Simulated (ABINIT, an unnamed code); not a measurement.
## CsH: heat capacity C_V against temperature, fitted and tested on a withheld row

The database entry behind the starting cell differs from later determinations by our own check (0.1 to 0.3 % short, probably kX units), so it need not match the best structure at ambient conditions.

System: CsH, 1 Cs and 1 H in the cell, space group Fm-3m. Cell as run: a = 4.310, b = 4.310, c = 4.310 Å, angles 60.0, 60.0, 60.0°, 2 atoms.

Method: DFT LDA, scalar-relativistic, plane waves, PseudoDojo norm-conserving pseudopotentials (ABINIT 10.8.3). Settings shared by all rows: cutoff 31 Ha, 6×6×6 k-mesh, nonlocal form Legendre, fixed occupations, 2×2×2 q-mesh, DOS mesh 13×13×13. Electron-phonon coupling alone, on the mass shell and without the expansion of the lattice, changes the 1.75 eV Kohn-Sham gap of CsH (Fm-3m) by -130 meV at 0 K and by -60 meV at 300 K, in the last sum; the other sums gave +51, -71 and -121 meV at 0 K, so the value is not converged. These are harmonic frequencies at zero temperature: anharmonic shifts and linewidths and thermal expansion are left out. Spin-orbit coupling is left out, which can matter for the heavy elements here. The cutoff lies under the value recommended for these files.

Harmonic thermodynamic functions per atom, summed over the density of states scaled to three modes an atom; melting is ignored.

Results; the value marked ? is withheld:

```csv
temperature (K),heat capacity C_V (J/mol-atom/K)
0,0.00
50,10.90
100,12.33
200,16.08
300,19.41
400,21.35
500,?
600,23.16
700,23.60
800,23.90
900,24.11
1000,24.26
```

Q: Choose a law, fit it, and give the withheld heat capacity C_V (temperature = 500 K).

**Law.** At high temperature the harmonic heat capacity approaches 3R as C_V = 3R (1 − Θ²/20T² + b/T⁴), a parabola in 1/T², with Θ the second-moment Debye temperature. Only rows above 0.85 × 3R are used. In symbols, C_V = c0 + c1 w + c2 w², w = 10⁴/T², with heat capacity C_V in J/mol-atom/K.

**Fit.** Least squares on 6 rows gives c0 = 24.9326, c1 = -69.0481 and c2 = 187.639.

```csv
temperature (K),w,computed,fit,computed − fit
400,0.0625,21.35,21.350,0.000
600,0.027778,23.16,23.159,0.001
700,0.020408,23.60,23.602,-0.002
800,0.015625,23.90,23.900,0.000
900,0.012346,24.11,24.109,0.001
1000,0.01,24.26,24.261,-0.001
```

The intercept, 24.93, stands against 3R = 24.94 J/(mol K). From the linear term, Θ = √(−20 × 10⁴ c1 / c0) = 744 K.

**Prediction.** At temperature = 500 K, w = 0.04, so the law predicts 22.471 J/mol-atom/K. The computed value is 22.48 J/mol-atom/K, 0.009 above the prediction (under 0.1 % of it). The row lies between fitted rows, so this is an interpolation.

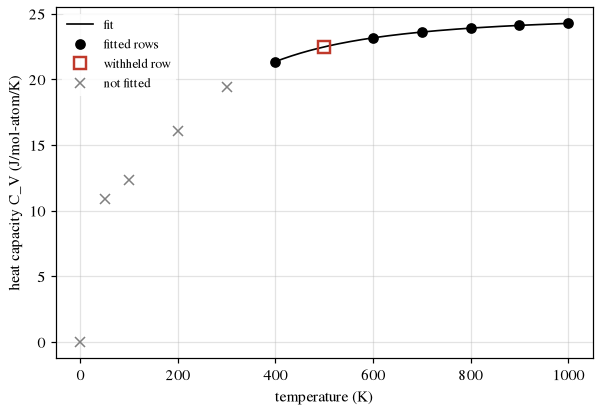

The rows, the fitted law and the withheld row.

Measured cost of this study's runs, whether or not they are used above (ABINIT, LDA, CsH, 2 atoms, k-mesh 6×6×6, cutoff 31 Ha), on shared hosts:

| run | q-mesh | hardware | wall time |
| --- | --- | --- | --- |
| single point | – | 2 MPI ranks of Arm Neoverse V2 | 8.3 s |
| phonons by linear response | 2×2×2 | 2 MPI ranks of Arm Neoverse V2 | 5.3 min |
| phonon density of states | 2×2×2 | 1 thread of Arm Neoverse V2 | 1.4 s |

Each time is that of one step. Some steps read the files of earlier runs, which need not all be listed here.

[Host names and launcher messages were left out of these logs when they were recorded.]

[Logs are printed without paths, hosts, clocks, repeated set-up lines and the standing remarks that a program may print on its own settings, such as how far it seeks lower states.]

[Hosts, paths, dates, database ids (printed as entryN), source tags and the programs' standing remarks are cut or masked in the printed files.]
